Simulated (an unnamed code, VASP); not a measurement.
# Cross-check of ZnPbN2 between VASP and the unnamed code, part 2 of 2

Aim: how closely do two programs agree when they are given the same cell, functional and k mesh? The cell is invented: As first built, before any earlier steps moved the atoms (in the runner's words): it takes the ZnGeAs2 structure with some of its atoms replaced by other elements, volume scaled by an estimate. It may not be a known or stable phase. The cell is taken from a series of VASP runs on this material, whose earlier steps may have relaxed, scaled or displaced it; both programs get it as it stands. Other levels of theory on this material are compared in a session of their own. Valence electrons are named where the data sets of a main pair hold unlike numbers.

VASP 6.6.1 and the unnamed code.

So far: Set-up; VASP: band structure, RPBE; the unnamed code: band structure, RPBE.

### Step 4. Differences

Known differences besides the potentials themselves: the cutoff is 420 eV in the unnamed code and 520 eV in VASP; the unnamed code makes its cores anew for this functional, VASP keeps those of its PBE data sets; VASP leaves aspherical gradient terms in its spheres out (LASPH is not set), the unnamed code keeps them. Total energies have different zeros and are not compared.

Both answers:

| quantity | unnamed code | VASP | difference |
| --- | --- | --- | --- |
| pressure (GPa) | -0.23 | 0.04 | -0.26 |
| pressure without the unnamed code's Pulay correction (GPa) | -0.56 | 0.04 | -0.60 |

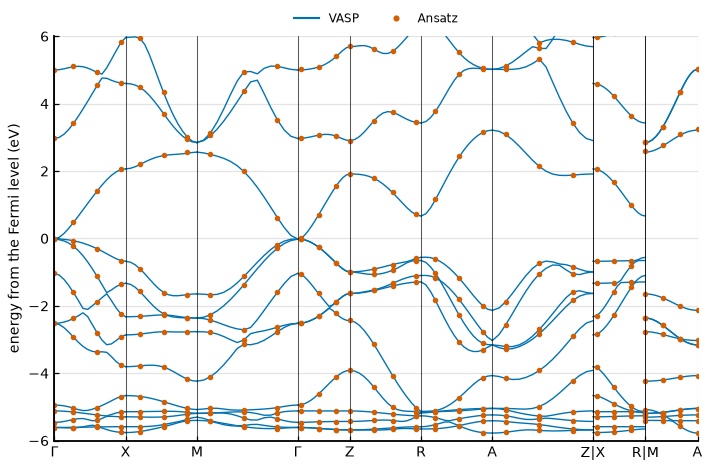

Bands from VASP (lines) and levels from the unnamed code (dots). Dots without a line are higher empty bands that the VASP plot leaves out.

At this near-relaxed geometry the largest component of a force difference is 21 meV/Å. Levels from 3 eV below to 2 eV above the Fermi level differ by 6 meV r.m.s. and 18 meV at most; each VASP level is matched to the nearest of the unnamed code, which flatters the figure a little. The unnamed code's pressure holds a Pulay correction of 0.33 GPa; VASP's holds none.

### Step 5. VASP: band structure, RPBE, spin-orbit coupling

A single point gives forces, pressure and levels at one fixed geometry, so differences don't come from the geometry; what else differs is listed under the comparison.

Contents of INCAR:

```
SYSTEM = ZnPbN2
PREC = Accurate
ENCUT = 520
EDIFF = 1E-06
NELM = 100
ISMEAR = 0
SIGMA = 0.05
LREAL = .FALSE.
ALGO = Normal
GGA = RP
LNONCOLLINEAR = .TRUE.
MAGMOM = 0 0 0 0 0 0 0 0 0 0 0 0
NBANDS = 48
GGA_COMPAT = .FALSE.
LASPH = .TRUE.
LSORBIT = .TRUE.
LORBIT = 11
LWAVE = .FALSE.
LCHARG = .FALSE.
KPAR = 2
```

Contents of POSCAR:

```
ZnPbN2
1.0
    3.5782474918      0.0000000000      0.0000000000
    0.0000000000      3.5782474918      0.0000000000
    0.0000000000      0.0000000000      4.8782635182
Pb Zn N
1 1 2
Direct
    0.0000000000      0.0000000000      0.5000000000
    0.5000000000      0.5000000000      0.0000000000
    0.5000000000      0.0000000000      0.7757815908
    0.0000000000      0.5000000000      0.2242184092
```

Contents of KPOINTS:

```
Automatic mesh
0
Gamma
5 5 4
0 0 0
```

Contents of KPOINTS_OPT:

```
Line mode
16
Line-mode
Reciprocal
  0.00000000   0.00000000   0.00000000 GAMMA
  0.00000000   0.50000000   0.00000000 X

  0.00000000   0.50000000   0.00000000 X
  0.50000000   0.50000000   0.00000000 M

  0.50000000   0.50000000   0.00000000 M
  0.00000000   0.00000000   0.00000000 GAMMA

  0.00000000   0.00000000   0.00000000 GAMMA
  0.00000000   0.00000000   0.50000000 Z

  0.00000000   0.00000000   0.50000000 Z
  0.00000000   0.50000000   0.50000000 R

  0.00000000   0.50000000   0.50000000 R
  0.50000000   0.50000000   0.50000000 A

  0.50000000   0.50000000   0.50000000 A
  0.00000000   0.00000000   0.50000000 Z

  0.00000000   0.50000000   0.00000000 X
  0.00000000   0.50000000   0.50000000 R

  0.50000000   0.50000000   0.00000000 M
  0.50000000   0.50000000   0.50000000 A
```

The projector-augmented-wave data sets are Pb_d, Zn and N (PBE family, release 64).

Launch:

```sh
mpirun -np 2 vasp_ncl
```

Numbers of over 12 decimals in the logs are rounded to 6 here.

Log:

```text
[banner, memory and clock lines left out]
running    2 mpi-ranks, on    1 nodes
[...]
[... a notice as in an earlier step ...]

 LDA part: xc-table for (Slater+PW92), standard interpolation
 POSCAR, INCAR and KPOINTS ok, starting setup
[...]
entering main loop
       N       E                     dE             d eps       ncg     rms          rms(c)
DAV:   1     0.410394567427E+03    0.41039E+03   -0.17142E+04  2016   0.194E+03
DAV:   2     0.426167021166E+02   -0.36778E+03   -0.35149E+03  2032   0.510E+02
DAV:   3    -0.171346859884E+02   -0.59751E+02   -0.57939E+02  2448   0.206E+02
DAV:   4    -0.213438637283E+02   -0.42092E+01   -0.41527E+01  2456   0.558E+01
[...]
DAV:  14    -0.182551568242E+02   -0.61108E-05   -0.23410E-05  2384   0.743E-02    0.197E-02
DAV:  15    -0.182551612064E+02   -0.43822E-05   -0.17880E-05  2112   0.590E-02    0.359E-03
DAV:  16    -0.182551618704E+02   -0.66398E-06   -0.55201E-06  2536   0.213E-02
   1 F= -.18255162E+02 E0= -.18254790E+02  d E =-.744530E-03  mag=    -0.0000    -0.0000     0.0000
 Start KPOINTS_OPT (optional k-point list driver)
k-point batch [1-21\144]
       N       E                     dE             ncg
DAV:   1     0.579798950954E+04   -0.53498E+04     2024
DAV:   2    -0.180244928013E+04   -0.76004E+04     2016
DAV:   3    -0.301400251951E+04   -0.12116E+04     2448
DAV:   4    -0.309558319760E+04   -0.81581E+02     2360
DAV:   5    -0.309905024364E+04   -0.34670E+01     2744
DAV:   6    -0.309913553209E+04   -0.85288E-01     2632
DAV:   7    -0.309913845994E+04   -0.29278E-02     2944
DAV:   8    -0.309913849307E+04   -0.33134E-04     2616
DAV:   9    -0.309913849375E+04   -0.68234E-06     1808
[...]
k-point batch [127-144\144]
       N       E                     dE             ncg
DAV:   1     0.792665749640E+04   -0.20051E+05     1728
DAV:   2     0.146223305910E+04   -0.64644E+04     1744
DAV:   3     0.518161887565E+03   -0.94407E+03     1960
DAV:   4     0.449968797724E+03   -0.68193E+02     2208
DAV:   5     0.447840539996E+03   -0.21283E+01     2312
DAV:   6     0.447768181044E+03   -0.72359E-01     2368
DAV:   7     0.447765843189E+03   -0.23379E-02     2512
DAV:   8     0.447765819154E+03   -0.24035E-04     2400
DAV:   9     0.447765818755E+03   -0.39951E-06     1520
```

Parts of OUTCAR (step 5):

```text
  Total       -0.0985231     -0.0985231     -0.0579233      0.0000000      0.0000000      0.0000000
  in kB       -2.5272184     -2.5272184     -1.4857926      0.0000000      0.0000000      0.0000000
  external PRESSURE =      -2.1800765 kB  Pullay stress =       0.0000000 kB

 POSITION                                       TOTAL-FORCE (eV/Angst)
 -----------------------------------------------------------------------------------
      0.00000      0.00000      2.43913         0.000000     -0.000000      0.000000
      1.78912      1.78912      0.00000         0.000000      0.000000      0.000000
      1.78912      0.00000      3.78447        -0.000000     -0.000000     -0.005550
      0.00000      1.78912      1.09380         0.000000     -0.000000      0.005550
 -----------------------------------------------------------------------------------
    total drift:                                0.000000      0.000000      0.000000

  FREE ENERGIE OF THE ION-ELECTRON SYSTEM (eV)
  ---------------------------------------------------
  free  energy   TOTEN  =       -18.2551618704 eV

  energy  without entropy=      -18.2544173404  energy(sigma->0) =      -18.25478961

 magnetization (x)
# of ion       s       p       d       tot
------------------------------------------
    1        0.000   0.000   0.000   0.000
    2        0.000   0.000   0.000   0.000
    3        0.000   0.000   0.000   0.000
    4        0.000   0.000   0.000   0.000
--------------------------------------------------
tot          0.000   0.000   0.000   0.000

 magnetization (y)
# of ion       s       p       d       tot
------------------------------------------
    1        0.000   0.000  -0.000   0.000
    2        0.000   0.000   0.000   0.000
    3        0.000   0.000   0.000   0.000
    4        0.000   0.000   0.000   0.000
--------------------------------------------------
tot          0.000   0.000  -0.000   0.000

 magnetization (z)
# of ion       s       p       d       tot
------------------------------------------
    1       -0.000   0.000   0.000   0.000
    2       -0.000   0.000  -0.000   0.000
    3       -0.000  -0.000   0.000  -0.000
    4       -0.000  -0.000   0.000  -0.000
--------------------------------------------------
tot         -0.000  -0.000   0.000  -0.000

[... 1 part as in an earlier step ...]

[... 2 further parts left out ...]
[key lines of the parts left out:]
E-fermi :   4.3181
```

The run ends at a pressure of -0.22 GPa, with forces up to 0.0056 eV/Å.

### Step 6. The unnamed code: band structure, RPBE, spin-orbit coupling

The same cell, functional, mesh and smearing now go to the unnamed code, which takes its cutoff from its data sets.

The cell is taken from a series of VASP runs on this material, whose earlier steps may have relaxed, scaled or displaced it; both programs get it as it stands.

Contents of input.yaml:

```yaml
crystal:
  lattice:
    - [3.5782474918, 0.0, 0.0]
    - [0.0, 3.5782474918, 0.0]
    - [0.0, 0.0, 4.8782635182]
  atoms:
    - { symbol: Pb, position: [0.0, 0.0, 0.5] }
    - { symbol: Zn, position: [0.5, 0.5, 0.0] }
    - { symbol: "N", position: [0.5, 0.0, 0.7757815908] }
    - { symbol: "N", position: [0.0, 0.5, 0.2242184092] }
hamiltonian:
  xc: rpbe
  pseudopotentials: { kind: paw_fr }
magnetization:
  noncollinear: true
  spin_orbit: true
kpoints:
  mp_grid: { grid: [5, 5, 4] }
  band_path:
    path:
      - [0.0, 0.0, 0.0]
      - [0.0, 0.13333, 0.0]
      - [0.0, 0.3, 0.0]
      - [0.0, 0.46667, 0.0]
      - [0.1, 0.5, 0.0]
      - [0.26667, 0.5, 0.0]
      - [0.43333, 0.5, 0.0]
      - [0.43333, 0.43333, 0.0]
      - [0.26667, 0.26667, 0.0]
      - [0.1, 0.1, 0.0]
      - [0.0, 0.0, 0.03333]
      - [0.0, 0.0, 0.2]
      - [0.0, 0.0, 0.36667]
      - [0.0, 0.0, 0.5]
      - [0.0, 0.16667, 0.5]
      - [0.0, 0.3, 0.5]
      - [0.0, 0.46667, 0.5]
      - [0.1, 0.5, 0.5]
      - [0.26667, 0.5, 0.5]
      - [0.43333, 0.5, 0.5]
      - [0.43333, 0.43333, 0.5]
      - [0.26667, 0.26667, 0.5]
      - [0.1, 0.1, 0.5]
      - [0.0, 0.5, 0.03333]
      - [0.0, 0.5, 0.2]
      - [0.0, 0.5, 0.36667]
      - [0.5, 0.5, 0.0]
      - [0.5, 0.5, 0.16667]
      - [0.5, 0.5, 0.33333]
      - [0.5, 0.5, 0.5]
    npoints: 1
scf:
  occupations: { method: gaussian, width: 0.05 }
  n_extra_bands: 16
output:
  forces: true
  stress: true
  eigenvalues: true
```

Launch:

```sh
dft run input.yaml --threads 2 --pin off --max-ram 4608MiB --backend cpu --events-out ev --progress --plain --runs-dir out
```

Log:

```text
[...]
non-collinear run that drives no moment, with spin-orbit: no starting moment large enough to seed its density (crystal.atoms[].spin), no starting occupations that ask for one, no magnetisation constraint and no magnetic field, so the semilocal B_xc is pinned to zero
Crystal: 4 atoms, lattice volume = 62.461 Å³
[...]
k-point 1: bands = [... 32 lower, 8.2667, 8.2667, 8.3692, 8.3692, 9.6733, 9.6733, 11.7362, 11.7362, ... 12 higher]
  k-point 2: bands = [... 32 lower, 7.6689, 7.6689, 7.7586, 7.7586, 10.6505, 10.6505, 11.5198, 11.5198, ... 12 higher]
  k-point 17: bands = [... 32 lower, 6.3445, 6.5979, 7.0786, 7.1126, 11.6818, 11.6879, 13.4514, 13.5608, ... 12 higher]
[key lines of the parts left out:]
SCF converged after 9 iterations
Magnetization: |M| = 0.0000 μB,  M = (+0.0000, +0.0000, +0.0000) μB
Free energy (F): -16053.669808 eV
Fermi energy:    8.703831 eV
P = ⅓ Tr σ = -0.5815 GPa (-5.815 kbar)
```

Run time: 31 s. Hardware: 2 threads of Arm Neoverse N1, shared host; peak memory 0.59 GiB.

### Step 7. Differences

What differs besides the data sets and the points named for the pairs above, as far as they apply: spin-orbit coupling enters by fully relativistic files in the unnamed code and inside the spheres in VASP. Total energies have different zeros and are not compared.

The two programs side by side:

```
                                        quantity  unnamed  VASP  difference
                                  pressure (GPa)   -0.58  -0.22       -0.36
pressure without the unnamed code's Pulay correction (GPa)   -0.91  -0.22       -0.70
```

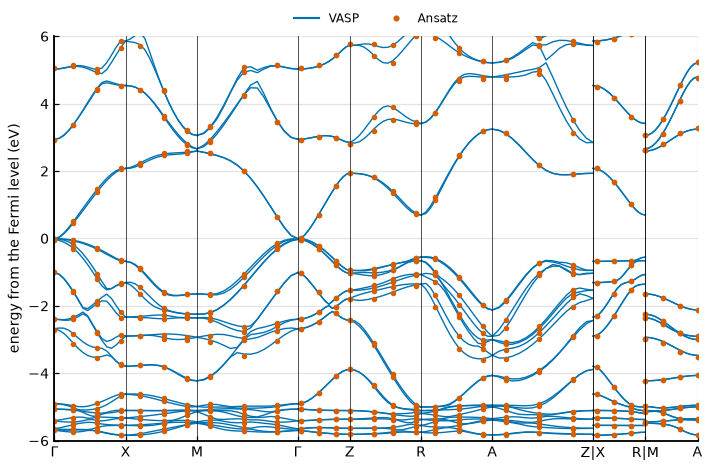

Bands from VASP (lines) and levels from the unnamed code (dots). Dots without a line are higher empty bands that the VASP plot leaves out.

At this near-relaxed geometry the largest component of a force difference is 4 meV/Å. Levels from 3 eV below to 2 eV above the Fermi level differ by 12 meV r.m.s. and 48 meV at most; each VASP level is matched to the nearest of the unnamed code, which flatters the figure a little. The unnamed code's pressure holds a Pulay correction of 0.33 GPa; VASP's holds none.

### Step 8. Summary of results

```
r.m.s. difference of levels near the Fermi level (band structure, RPBE)                      : 6.3 meV
r.m.s. force difference (band structure, RPBE)                                               : 8.6 meV/Å
r.m.s. difference of levels near the Fermi level (band structure, RPBE, spin-orbit coupling) : 12 meV
```

What this shows: The r.m.s. force difference is 8.6 meV/Å (band structure, RPBE), within the 12 meV/Å picked in this series as the mark of a large difference. 6 further runs of this series are not shown here. How closely two codes agree says nothing of how well the functional describes the real material.

[Lines on the potential files, build, host, timing and source positions are cut from VASP's logs without a mark.]

[Logs are printed without paths, hosts, clocks, repeated set-up lines and the standing remarks that a program may print on its own settings, such as how far it seeks lower states.]

[Hosts, paths, dates, database ids (printed as entryN), source tags and the programs' standing remarks are cut or masked in the printed files.]
